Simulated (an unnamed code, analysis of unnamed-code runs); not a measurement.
# Does the charge change how Na moves in AlBO3 (R-3c)?

One jump of Na in AlBO3 (R-3c) at several charges. The case: Na_i hop between interstitial places.

Method: migration barriers of one hop by charge state from climbing-image bands, PBEsol; no image-charge correction, which largely cancels along a path, in analysis of the unnamed code runs 0.2.0.

## (1) The starting structure

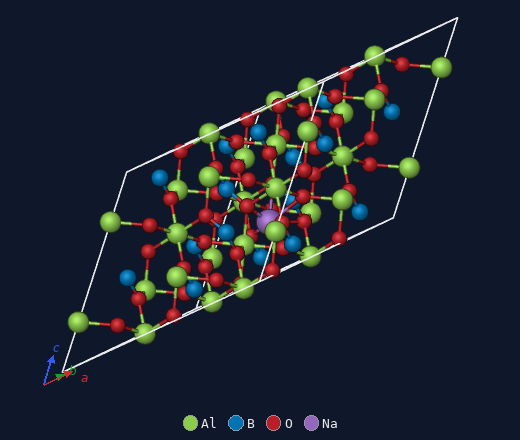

The starting structure, seen from a free direction (aluminium green, boron blue, oxygen red, sodium purple). Some periodic images of atoms are drawn too.

The cell holds 81 atoms: 16 Al, 16 B, 48 O and 1 Na. Cell: a = 10.516 Å, b = 10.516 Å, c = 10.516 Å, α = 50.4°, β = 50.4°, γ = 50.4°. It derives from AlBO3 (space group R-3c). Nearest the centre at fractional (0.250, 0.250, 0.500): O10 at 1.34 Å, O17 at 1.34 Å, Na81 at 1.39 Å, B13 at 1.73 Å, B4 at 1.73 Å, O56 at 2.21 Å, O49 at 2.21 Å, Al31 at 2.24 Å.

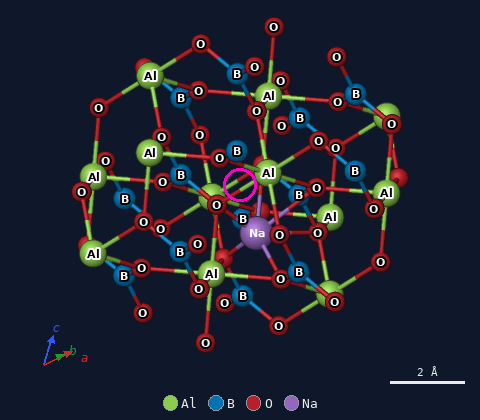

The atoms within 5 Å of the centre. A ring marks the middle of the ideal hop wherever no atom is near it.

Coordinates:

```xyz
81
Lattice="4.4753 2.5838 9.1583 -4.4753 2.5838 9.1583 0.0000 -5.1676 9.1583" Properties=species:S:1:pos:R:3 pbc="T T T"
Al    0.0000    0.0000    0.0000
Al    0.0000    0.0000    6.8687
B     0.0000    0.0000    3.4343
B     0.0000    0.0000   10.3030
O    -1.5468    0.0953    8.0135
O     0.8560    1.2919    8.0135
O    -0.6908    1.3872    5.7239
O     1.5468   -0.0953    5.7239
O    -0.8560   -1.2919    5.7239
O     0.6908   -1.3872    8.0135
Al    0.0000   -2.5838    4.5791
Al    0.0000   -2.5838   11.4478
B     0.0000   -2.5838    8.0135
B     0.0000   -2.5838   14.8822
O    -1.5468   -2.4885   12.5926
O     0.8560   -1.2919   12.5926
O    -0.6908   -1.1966   10.3030
O     1.5468   -2.6791   10.3030
O    -0.8560   -3.8757   10.3030
O     0.6908   -3.9711   12.5926
Al   -2.2377    1.2919    4.5791
Al   -2.2377    1.2919   11.4478
B    -2.2377    1.2919    8.0135
B    -2.2377    1.2919   14.8822
O    -3.7845    1.3872   12.5926
O    -1.3817    2.5838   12.5926
O    -2.9285    2.6791   10.3030
O    -0.6908    1.1966   10.3030
O    -3.0936    0.0000   10.3030
O    -1.5468   -0.0953   12.5926
Al   -2.2377   -1.2919    9.1583
Al   -2.2377   -1.2919   16.0270
B    -2.2377   -1.2919   12.5926
B    -2.2377   -1.2919   19.4613
O    -3.7845   -1.1966   17.1717
O    -1.3817    0.0000   17.1717
O    -2.9285    0.0953   14.8822
O    -0.6908   -1.3872   14.8822
O    -3.0936   -2.5838   14.8822
O    -1.5468   -2.6791   17.1717
Al    2.2377    1.2919    4.5791
Al    2.2377    1.2919   11.4478
B     2.2377    1.2919    8.0135
B     2.2377    1.2919   14.8822
O     0.6908    1.3872   12.5926
O     3.0936    2.5838   12.5926
O     1.5468    2.6791   10.3030
O     3.7845    1.1966   10.3030
O     1.3817    0.0000   10.3030
O     2.9285   -0.0953   12.5926
Al    2.2377   -1.2919    9.1583
Al    2.2377   -1.2919   16.0270
B     2.2377   -1.2919   12.5926
B     2.2377   -1.2919   19.4613
O     0.6908   -1.1966   17.1717
O     3.0936    0.0000   17.1717
O     1.5468    0.0953   14.8822
O     3.7845   -1.3872   14.8822
O     1.3817   -2.5838   14.8822
O     2.9285   -2.6791   17.1717
Al    0.0000    2.5838    9.1583
Al    0.0000    2.5838   16.0270
B     0.0000    2.5838   12.5926
B     0.0000    2.5838   19.4613
O    -1.5468    2.6791   17.1717
O     0.8560    3.8757   17.1717
O    -0.6908    3.9711   14.8822
O     1.5468    2.4885   14.8822
O    -0.8560    1.2919   14.8822
O     0.6908    1.1966   17.1717
Al    0.0000    0.0000   13.7374
Al    0.0000    0.0000   20.6061
B     0.0000    0.0000   17.1717
B     0.0000    0.0000   24.0404
O    -1.5468    0.0953   21.7509
O     0.8560    1.2919   21.7509
O    -0.6908    1.3872   19.4613
O     1.5468   -0.0953   19.4613
O    -0.8560   -1.2919   19.4613
O     0.6908   -1.3872   21.7509
Na    0.0000    0.0000    8.6379
```

The cell's shortest repeat is 9.0 Å.

## (2) The bands

Climbing-image bands with the unnamed code at one point at (¼, ¼, ¼), on 4 threads of Arm Neoverse V1, shared host:

```tsv
charge	moment (μB)	images	iterations	energies along the band (eV)	time
+1	0	5	10	0.00, 0.30, 1.00, 1.40, 1.00, 0.30, 0.00	9.4 min
0	1	5	10	0.00, 0.38, 1.20, 1.63, 1.20, 0.37, 0.00	23 min
```

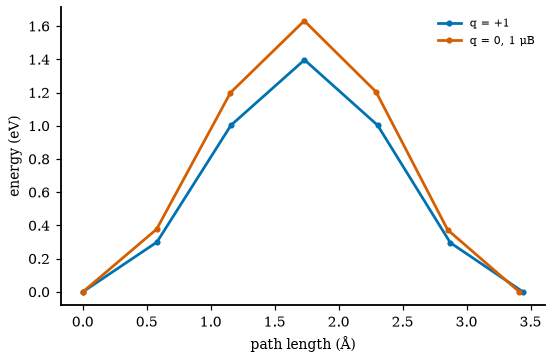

Energy along the path, by charge.

## (3) Barriers and rates

Arrhenius rates with an assumed prefactor of 1e13 per second. Hop rate against temperature:

```tsv
temperature (K)	charge +1 (1/s)	charge +0, moment 1 (1/s)
200	6.2e-23	7.5e-29
300	3.4e-11	3.8e-15
400	2.5e-5	2.7e-8
600	18.4	0.195
800	15800	523
1000	9.1e5	59508
```

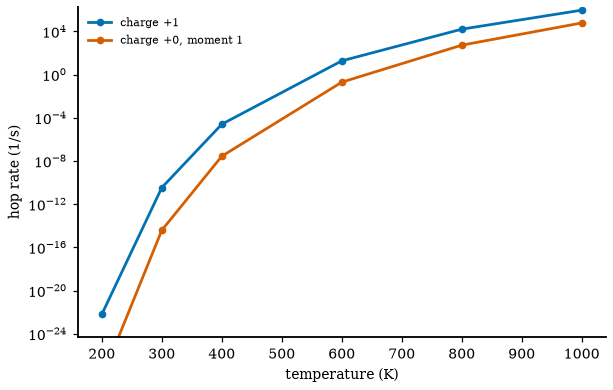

Hop rate against temperature.

## (4) Results

```
barrier at charge plus 1  : 1.40 eV
barrier at charge 0, 1 μB : 1.63 eV
```

In words: The barrier is lowest at charge +1 (1.40 eV) and highest at 0 (1.63 eV). No image-charge correction is applied. The order of the top as a saddle was not checked for all atoms, so a bent path could be lower. Keep in mind: one k-point off the zone centre stands for the whole zone; periodic copies of the defect are only 9.0 Å apart.

[Logs are printed without paths, hosts, clocks, repeated set-up lines and the standing remarks that a program may print on its own settings, such as how far it seeks lower states.]

[Hosts, paths, dates, database ids (printed as entryN), source tags and the programs' standing remarks are cut or masked in the printed files.]
